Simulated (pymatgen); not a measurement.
# What a change of the lattice constants does to the lines of PbBAsO₅

PbBAsO₅ in the trigonal space group P3₁, a = 7.266 Å and c = 7.012 Å (computed by DFT). Kinematic patterns for X-rays of 0.7749 Å, computed for this cell and for copies with all axes scaled by −2.0 % and +2.0 %.

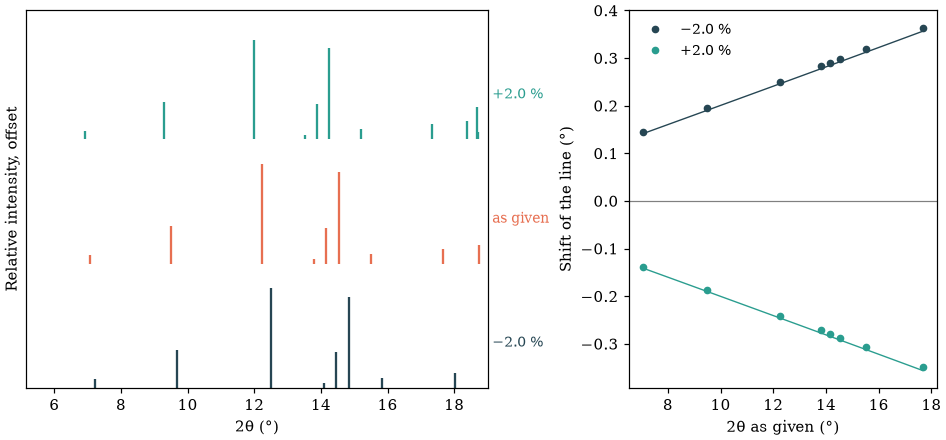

When every axis shrinks by 2.0 %, (100) at 7.06° moves by 0.15° and (21̄2) at 17.67° by 0.36°. Differentiating Bragg's law gives Δ(2θ) = −2 tan θ · Δd/d (the curves on the right), so the same strain shifts lines at high angles most. That's why lattice constants are best taken from them. Whether PbBAsO₅ takes this structure at room conditions isn't tested here.

Measured cost of the runs behind these results (pymatgen, X-ray powder pattern, BAsPbO5): 3 runs, 1.2 s each, on 1 thread of Arm Neoverse V2, shared host.
